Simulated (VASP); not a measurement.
# Lattice vibrations of CoSi2, part 2 of 3

Aim: the phonon dispersion and thermal properties of CoSi2. The start is a cell from a database of measured crystal structures.

VASP 6.6.1, plane waves and PAW; the level of theory is named at each step.

So far. Step 2 (Relax the host): The run ended after 3 ionic steps, 0.048 eV below its first step, once forces and stress met EDIFFG = -0.02. The relaxed cell has a = 5.274 Å (conventional setting).

The database entry behind the starting cell differs from later determinations by our own check (0.1 to 0.3 % short, probably kX units), so it need not match the best structure at ambient conditions.

## Step 3: Tight relaxation

Level of this step: LDA, spin-polarised from a ferromagnetic start (one magnetic atom a cell); plane waves and PAW (Co, Si) (VASP).

Force constants are second derivatives, so residual forces and stress must first be far smaller than in an ordinary relaxation. Mesh or cutoff differ from the step before, as the input shows, which can move the cell too.

Contents of INCAR:

```
SYSTEM = CoSi2
PREC = Accurate
ENCUT = 350
EDIFF = 1E-08
NELM = 120
ISMEAR = 1
SIGMA = 0.2
LREAL = .FALSE.
ALGO = Fast
GGA = CA
NBANDS = 18
ISPIN = 2
MAGMOM = 2 0 0
LASPH = .TRUE.
LMAXMIX = 4
LORBIT = 11
LWAVE = .FALSE.
LCHARG = .FALSE.
KPAR = 4
IBRION = 1
NSW = 30
ISIF = 3
EDIFFG = -0.002
POTIM = 0.4
```

Contents of POSCAR:

```
CoSi2
1.0
    0.0000000000      2.6371234413      2.6371234413
    2.6371234413      0.0000000000      2.6371234413
    2.6371234413      2.6371234413      0.0000000000
Co Si
1 2
Direct
    0.0000000000      0.0000000000      0.0000000000
    0.7500000000      0.7500000000      0.7500000000
    0.2500000000      0.2500000000      0.2500000000
```

Contents of KPOINTS:

```
Automatic mesh
0
Gamma
11 11 11
0 0 0
```

The projector-augmented-wave data sets are Co and Si (LDA family, release 64).

Command:

```console
mpirun -np 4 vasp_std
```

The program printed:

```text
[... set-up lines as in an earlier step ...]
 entering main loop
       N       E                     dE             d eps       ncg     rms          rms(c)
DAV:   1     0.507392239683E+02    0.50739E+02   -0.51925E+03  4072   0.663E+02
DAV:   2    -0.199739195205E+02   -0.70713E+02   -0.62441E+02  4358   0.164E+02
DAV:   3    -0.229315872371E+02   -0.29577E+01   -0.28948E+01  5160   0.377E+01
DAV:   4    -0.229796485406E+02   -0.48061E-01   -0.47986E-01  4780   0.462E+00
DAV:   5    -0.229809362368E+02   -0.12877E-02   -0.12875E-02  4940   0.774E-01    0.166E+01
RMM:   6    -0.264015941265E+02   -0.34207E+01   -0.15159E+01  4032   0.404E+01    0.178E+01
RMM:   7    -0.220093374079E+02    0.43923E+01   -0.50691E+00  4032   0.227E+01    0.425E+00
RMM:   8    -0.219497052663E+02    0.59632E-01   -0.10782E-01  4033   0.191E+00    0.171E+00
RMM:   9    -0.219340152740E+02    0.15690E-01   -0.38933E-02  4032   0.121E+00    0.130E+00
RMM:  10    -0.219291522124E+02    0.48631E-02   -0.95176E-03  4108   0.885E-01    0.351E-01
RMM:  11    -0.219284498124E+02    0.70240E-03   -0.26908E-03  4268   0.355E-01    0.227E-01
RMM:  12    -0.219285764014E+02   -0.12659E-03   -0.69746E-04  4409   0.155E-01    0.888E-02
RMM:  13    -0.219285192728E+02    0.57129E-04   -0.19963E-04  4061   0.106E-01    0.450E-02
RMM:  14    -0.219285225128E+02   -0.32399E-05   -0.66247E-05  4663   0.497E-02    0.253E-02
RMM:  15    -0.219285220005E+02    0.51228E-06   -0.81516E-06  4270   0.151E-02    0.125E-02
RMM:  16    -0.219285217561E+02    0.24437E-06   -0.22782E-06  4526   0.892E-03    0.299E-03
RMM:  17    -0.219285218400E+02   -0.83883E-07   -0.54944E-07  4564   0.368E-03    0.121E-03
RMM:  18    -0.219285218449E+02   -0.49424E-08   -0.80827E-08  3943   0.144E-03
   1 F= -.21928522E+02 E0= -.21928719E+02  d E =-.219285E+02  mag=    -0.0000
 BRION: g(F)=  0.596E-45 g(S)=  0.157E-04
 bond charge predicted
       N       E                     dE             d eps       ncg     rms          rms(c)
DAV:   1    -0.219286416900E+02   -0.11985E-03   -0.96953E-04  4638   0.520E-01    0.102E-01
RMM:   2    -0.219289574488E+02   -0.31576E-03   -0.98590E-04  4032   0.313E-01    0.180E-01
RMM:   3    -0.219285275538E+02    0.42989E-03   -0.42839E-04  4032   0.217E-01    0.279E-02
RMM:   4    -0.219285239701E+02    0.35837E-05   -0.89555E-06  4032   0.274E-02    0.103E-02
RMM:   5    -0.219285228518E+02    0.11183E-05   -0.43891E-06  4032   0.166E-02    0.211E-03
RMM:   6    -0.219285229354E+02   -0.83657E-07   -0.62659E-07  4153   0.663E-03    0.221E-03
RMM:   7    -0.219285229393E+02   -0.38831E-08   -0.32700E-07  3969   0.496E-03    0.134E-03
RMM:   8    -0.219285229327E+02    0.66232E-08   -0.85126E-08  3835   0.194E-03
   2 F= -.21928523E+02 E0= -.21928722E+02  d E =-.108776E-05  mag=    -0.0000
[...]
3 F= -.21928526E+02 E0= -.21928724E+02  d E =-.293530E-05  mag=    -0.0000
[...]
4 F= -.21928523E+02 E0= -.21928720E+02  d E =0.266037E-05  mag=    -0.0000
 BRION: g(F)=  0.936E-45 g(S)=  0.373E-05 retain N=  1 mean eig= 0.60
 eig:   0.604
 bond charge predicted
       N       E                     dE             d eps       ncg     rms          rms(c)
DAV:   1    -0.219285358643E+02   -0.12656E-04   -0.85253E-05  4432   0.155E-01    0.299E-02
RMM:   2    -0.219285629534E+02   -0.27089E-04   -0.84642E-05  4032   0.919E-02    0.528E-02
RMM:   3    -0.219285260943E+02    0.36859E-04   -0.36754E-05  4032   0.636E-02    0.822E-03
RMM:   4    -0.219285257356E+02    0.35871E-06   -0.74233E-07  4032   0.800E-03    0.302E-03
RMM:   5    -0.219285256401E+02    0.95447E-07   -0.35931E-07  4030   0.478E-03    0.606E-04
RMM:   6    -0.219285256417E+02   -0.16025E-08   -0.44511E-08  3630   0.187E-03
   5 F= -.21928526E+02 E0= -.21928723E+02  d E =-.243412E-05  mag=     0.0000
 BRION: g(F)=  0.572E-44 g(S)=  0.112E-07 retain N=  1 mean eig= 0.57
 eig:   0.573
 reached required accuracy - stopping structural energy minimisation
```

Run time: 27 s. Hardware: 4 MPI ranks of Intel Xeon Platinum 8259CL at 2.50GHz (Skylake/Cascade Lake), shared host; peak memory 0.59 GiB.

OUTCAR, selected parts (step 3):

```text
  LATTYP: Found a face centered cubic cell.
 ALAT       =     5.2742468826

The static configuration has the point symmetry O_h .

 Found     56 irreducible k-points:

   k-points           NKPTS =     56   k-points in BZ     NKDIM =     56   number of bands    NBANDS=     18

   ENCUT  =  350.0 eV  25.72 Ry    5.07 a.u.   5.69  5.69  5.69*2*pi/ulx,y,z

   NELECT =      17.0000    total number of electrons

 E-fermi :  10.6367

 spin component 1
 k-point     1 :       0.0000    0.0000    0.0000
  band No.  band energies     occupation
    ...
      2       6.3346      1.00000
      3       6.3346      1.00000
      4       6.3346      1.00000
      5       8.5736      1.00000
      6       8.5736      1.00000
      7      11.7752     -0.00000
      8      14.1226     -0.00000
      9      14.1226     -0.00000
     10      14.1226     -0.00000
     11      14.2412     -0.00000
    ...

 k-point     2 :       0.0909    0.0000    0.0000
  band No.  band energies     occupation
    ...
      2       6.0452      1.00000
      3       6.3810      1.00000
      4       6.3810      1.00000
      5       8.5348      1.00000
      6       8.5348      1.00000
      7      11.7495     -0.00000
      8      12.6786     -0.00000
      9      13.3408     -0.00000
     10      13.3408     -0.00000
     11      15.0645      0.00000
    ...

 k-point     3 :       0.1818    0.0000    0.0000
  band No.  band energies     occupation
    ...
      3       6.5053      1.00000
      4       6.5053      1.00000
      5       8.4559      1.00000
      6       8.4559      1.00000
      7      10.6025      0.64246
      8      12.5184     -0.00000
      9      12.5184     -0.00000
     10      12.8005     -0.00000
     11      15.0779      0.00000
     12      15.0779      0.00000
    ...

 k-point     4 :       0.2727    0.0000    0.0000
  band No.  band energies     occupation
    ...
      3       6.6602      1.00000
      4       6.6602      1.00000
      5       8.4346      1.00000
      6       8.4346      1.00000
      7       9.4562      1.00000
      8      11.6728     -0.00000
      9      11.6728     -0.00000
     10      13.2664     -0.00000
     11      14.6203     -0.00000
     12      14.6203     -0.00000
    ...

  Total        0.0005394      0.0005394      0.0005394     -0.0000000     -0.0000000     -0.0000000
  in kB        0.0235678      0.0235678      0.0235678     -0.0000000     -0.0000000     -0.0000000
  external PRESSURE =       0.0235678 kB  Pullay stress =       0.0000000 kB

  energy-cutoff  :      350.00
  volume of cell :       36.67
      direct lattice vectors                 reciprocal lattice vectors
    -0.000000000  2.636854739  2.636854739    -0.189619850  0.189619850  0.189619850
     2.636854739 -0.000000000  2.636854739     0.189619850 -0.189619850  0.189619850
     2.636854739  2.636854739  0.000000000     0.189619850  0.189619850 -0.189619850

 POSITION                                       TOTAL-FORCE (eV/Angst)
 -----------------------------------------------------------------------------------
     -0.00000     -0.00000      0.00000         0.000000     -0.000000      0.000000
      3.95528      3.95528      3.95528        -0.000000     -0.000000     -0.000000
      1.31843      1.31843      1.31843         0.000000      0.000000      0.000000
 -----------------------------------------------------------------------------------
    total drift:                               -0.000000      0.000000      0.000000

  FREE ENERGIE OF THE ION-ELECTRON SYSTEM (eV)
  ---------------------------------------------------
  free  energy   TOTEN  =       -21.9285256417 eV

  energy  without entropy=      -21.9291192153  energy(sigma->0) =      -21.92872350

 total charge
# of ion       s       p       d       tot
------------------------------------------
    1        0.569   0.774   7.658   9.000
    2        0.723   0.911   0.000   1.634
    3        0.723   0.911   0.000   1.634
--------------------------------------------------
tot          2.014   2.596   7.658  12.268

 magnetization (x)
# of ion       s       p       d       tot
------------------------------------------
    1        0.000   0.000   0.000   0.000
    2       -0.000  -0.000   0.000  -0.000
    3       -0.000  -0.000   0.000  -0.000
--------------------------------------------------
tot          0.000   0.000   0.000   0.000

[... 3 parts as in an earlier step ...]

[... 6 further parts left out ...]
```

Little changed from the start: no atom moved by 0.005 Å and no cell edge by 0.1 %.

This step gave:

- electronic steps: 46
- free energy (TOTEN): -21.93 eV
- energy at zero smearing: -21.93 eV
- Fermi energy: 10.64 eV
- pressure: 0.002357 GPa

The run ended after 5 ionic steps, 0.000 eV below its first step, once forces and stress met EDIFFG = -0.002.

## Step 4: Force constants in the supercell

This step: LDA, spin-polarised from a ferromagnetic start; plane waves and PAW (Co, Si) (VASP 6.6.1).

System of this step: CoSi2. The structure is cubic, space group Fm-3m (No. 225). Conventional cell: a = 5.274 Å, b = 5.274 Å, c = 5.274 Å, α = 90.00°, β = 90.00°, γ = 90.00°. Nearest to Co lie 8 Si at 2.28 Å. Si has 4 Co at 2.28 Å nearest. Farther neighbours are not listed.

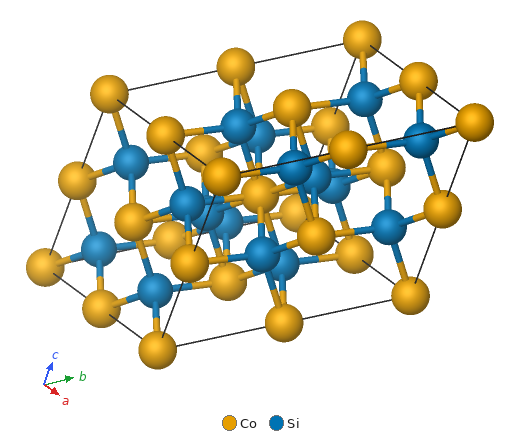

The cell of this step (cobalt orange, silicon blue). Some periodic images of atoms are drawn too.

Each independent atom is moved by 0.015 Å both ways; the forces give the force constants out to half the supercell.

Contents of INCAR:

```
SYSTEM = CoSi2
PREC = Accurate
ENCUT = 350
EDIFF = 1E-07
NELM = 120
ISMEAR = 1
SIGMA = 0.2
LREAL = .FALSE.
ALGO = Fast
GGA = CA
NBANDS = 114
ISPIN = 2
MAGMOM = 2 2 2 2 2 2 2 2 0 0 0 0 0 0 0 0 0 0 0 0 0 0 0 0
LASPH = .TRUE.
LMAXMIX = 4
LWAVE = .FALSE.
LCHARG = .FALSE.
KPAR = 4
IBRION = 6
NSW = 1
NFREE = 2
POTIM = 0.015
ISIF = 0
ADDGRID = .TRUE.
```

Contents of POSCAR:

```
CoSi2
1.0
    0.0000000000      5.2737094780      5.2737094780
    5.2737094780      0.0000000000      5.2737094780
    5.2737094780      5.2737094780      0.0000000000
Co Si
8 16
Direct
    0.0000000000      0.0000000000      0.0000000000
    0.0000000000      0.0000000000      0.5000000000
    0.0000000000      0.5000000000      0.0000000000
    0.0000000000      0.5000000000      0.5000000000
    0.5000000000      0.0000000000      0.0000000000
    0.5000000000      0.0000000000      0.5000000000
    0.5000000000      0.5000000000      0.0000000000
    0.5000000000      0.5000000000      0.5000000000
    0.3750000000      0.3750000000      0.3750000000
    0.3750000000      0.3750000000      0.8750000000
    0.3750000000      0.8750000000      0.3750000000
    0.3750000000      0.8750000000      0.8750000000
    0.8750000000      0.3750000000      0.3750000000
    0.8750000000      0.3750000000      0.8750000000
    0.8750000000      0.8750000000      0.3750000000
    0.8750000000      0.8750000000      0.8750000000
    0.1250000000      0.1250000000      0.1250000000
    0.1250000000      0.1250000000      0.6250000000
    0.1250000000      0.6250000000      0.1250000000
    0.1250000000      0.6250000000      0.6250000000
    0.6250000000      0.1250000000      0.1250000000
    0.6250000000      0.1250000000      0.6250000000
    0.6250000000      0.6250000000      0.1250000000
    0.6250000000      0.6250000000      0.6250000000
```

Contents of KPOINTS:

```
Automatic mesh
0
Gamma
5 5 5
0 0 0
```

Command:

```console
mpirun -np 4 vasp_std
```

The program printed:

```text
[banner, memory and clock lines left out]
running    4 mpi-ranks, on    1 nodes
 distrk:  each k-point on    1 cores,    4 groups
 distr:  one band on    1 cores,    1 groups

 POSCAR found type information on POSCAR CoSi
 POSCAR found :  2 types and      24 ions
|                                                                             |
|               ----> ADVICE to this user running VASP <----                  |
|                                                                             |
|     You have a (more or less) 'large supercell' and for larger cells it     |
|     might be more efficient to use real-space projection operators.         |
|     Therefore, try LREAL= Auto in the INCAR file.                           |
|     Mind: For very accurate calculation, you might also keep the            |
|     reciprocal projection scheme (i.e. LREAL=.FALSE.).                      |
|                                                                             |

 LDA part: xc-table for (Slater(with rela. corr.)+CA(PZ))
 , standard interpolation
 POSCAR, INCAR and KPOINTS ok, starting setup
 FFT: planning ... GRIDC
 FFT: planning ... GRID_SOFT
 FFT: planning ... GRID
 WAVECAR not read
 entering main loop
       N       E                     dE             d eps       ncg     rms          rms(c)
DAV:   1     0.793609443195E+03    0.79361E+03   -0.39406E+04  4560   0.907E+02
DAV:   2    -0.867421089742E+02   -0.88035E+03   -0.80548E+03  4628   0.258E+02
DAV:   3    -0.179109730215E+03   -0.92368E+02   -0.84251E+02  5160   0.937E+01
DAV:   4    -0.183680705721E+03   -0.45710E+01   -0.44954E+01  5664   0.218E+01
DAV:   5    -0.183852164605E+03   -0.17146E+00   -0.17120E+00  6152   0.382E+00    0.470E+01
RMM:   6    -0.210145124060E+03   -0.26293E+02   -0.17913E+02  4560   0.602E+01    0.501E+01
RMM:   7    -0.176034338646E+03    0.34111E+02   -0.69267E+01  4560   0.379E+01    0.138E+01
RMM:   8    -0.175575679479E+03    0.45866E+00   -0.12079E+00  4562   0.326E+00    0.563E+00
RMM:   9    -0.175506822380E+03    0.68857E-01   -0.37860E-01  4562   0.173E+00    0.381E+00
RMM:  10    -0.175408920133E+03    0.97902E-01   -0.21925E-01  4605   0.211E+00    0.104E+00
RMM:  11    -0.175410831624E+03   -0.19115E-02   -0.61800E-02  4915   0.598E-01    0.719E-01
RMM:  12    -0.175412236153E+03   -0.14045E-02   -0.13538E-02  5464   0.315E-01    0.424E-01
RMM:  13    -0.175412204624E+03    0.31529E-04   -0.19963E-03  4977   0.109E-01    0.122E-01
RMM:  14    -0.175412315115E+03   -0.11049E-03   -0.54399E-04  5473   0.534E-02    0.658E-02
RMM:  15    -0.175412320233E+03   -0.51176E-05   -0.58435E-05  5533   0.185E-02    0.305E-02
RMM:  16    -0.175412321044E+03   -0.81103E-06   -0.10105E-05  5297   0.845E-03    0.146E-02
RMM:  17    -0.175412321346E+03   -0.30231E-06   -0.25891E-06  5100   0.414E-03    0.381E-03
RMM:  18    -0.175412321387E+03   -0.41147E-07   -0.74588E-07  4214   0.198E-03
   1 F= -.17541232E+03 E0= -.17541916E+03  d E =0.205010E-01  mag=     0.0001
 Found     2 degrees of freedom:
 Finite differences POTIM= 0.01500 DOF=   2
 bond charge predicted
       N       E                     dE             d eps       ncg     rms          rms(c)
DAV:   1    -0.175410436055E+03    0.18853E-02   -0.88224E-01  9106   0.215E+00    0.147E-01
RMM:   2    -0.175410590127E+03   -0.15407E-03   -0.67471E-03  8208   0.331E-01    0.108E-01
RMM:   3    -0.175411029449E+03   -0.43932E-03   -0.22040E-03  8212   0.178E-01    0.221E-01
RMM:   4    -0.175410600061E+03    0.42939E-03   -0.80657E-04  8245   0.124E-01    0.474E-02
RMM:   5    -0.175410602889E+03   -0.28276E-05   -0.29309E-04  8507   0.632E-02    0.492E-02
RMM:   6    -0.175410572851E+03    0.30038E-04   -0.94174E-05  8217   0.407E-02    0.125E-02
RMM:   7    -0.175410577708E+03   -0.48574E-05   -0.36835E-05  8781   0.201E-02    0.204E-02
RMM:   8    -0.175410574860E+03    0.28480E-05   -0.10900E-05  8302   0.130E-02    0.490E-03
RMM:   9    -0.175410575250E+03   -0.38958E-06   -0.55053E-06  9005   0.607E-03    0.256E-03
RMM:  10    -0.175410575257E+03   -0.66539E-08   -0.37757E-07  6581   0.214E-03
   2 F= -.17541058E+03 E0= -.17541740E+03  d E =0.204766E-01  mag=     0.0000
[...]
3 F= -.17541058E+03 E0= -.17541740E+03  d E =0.204755E-01  mag=    -0.0000
[...]
4 F= -.17541106E+03 E0= -.17541789E+03  d E =0.204824E-01  mag=     0.0000
 Finite differences progress:
  Degree of freedom:   2/  2
  Displacement:        1/  2
  Total:               3/  4
 bond charge predicted
       N       E                     dE             d eps       ncg     rms          rms(c)
DAV:   1    -0.175410474855E+03    0.58369E-03   -0.13715E-01 12464   0.964E-01    0.203E-01
RMM:   2    -0.175412938416E+03   -0.24636E-02   -0.11940E-02 12312   0.495E-01    0.499E-01
RMM:   3    -0.175411036327E+03    0.19021E-02   -0.36591E-03 12382   0.261E-01    0.948E-02
RMM:   4    -0.175411042915E+03   -0.65872E-05   -0.98443E-04 12495   0.959E-02    0.433E-02
RMM:   5    -0.175411097951E+03   -0.55037E-04   -0.22683E-04 13067   0.627E-02    0.711E-02
RMM:   6    -0.175411056924E+03    0.41027E-04   -0.74659E-05 12695   0.361E-02    0.168E-02
RMM:   7    -0.175411058296E+03   -0.13719E-05   -0.21007E-05 13772   0.127E-02    0.796E-03
RMM:   8    -0.175411058811E+03   -0.51488E-06   -0.39413E-06 12560   0.790E-03    0.757E-03
RMM:   9    -0.175411058530E+03    0.28086E-06   -0.20928E-06 12378   0.526E-03    0.380E-03
RMM:  10    -0.175411058493E+03    0.36935E-07   -0.67079E-07 11179   0.240E-03
   5 F= -.17541106E+03 E0= -.17541789E+03  d E =0.204828E-01  mag=    -0.0000
 Finite differences progress:
  Degree of freedom:   2/  2
  Displacement:        2/  2
  Total:               4/  4
```

Run time: 19 min. Hardware: 4 MPI ranks; peak memory 5.1 GiB.

[end of part 2 of 3]

[Lines on the potential files, build, host, timing and source positions are cut from VASP's logs without a mark.]

[Logs are printed without paths, hosts, clocks, repeated set-up lines and the standing remarks that a program may print on its own settings, such as how far it seeks lower states.]

[Hosts, paths, dates, database ids (printed as entryN), source tags and the programs' standing remarks are cut or masked in the printed files.]

[Runs that stopped without an error message from VASP are left out.]
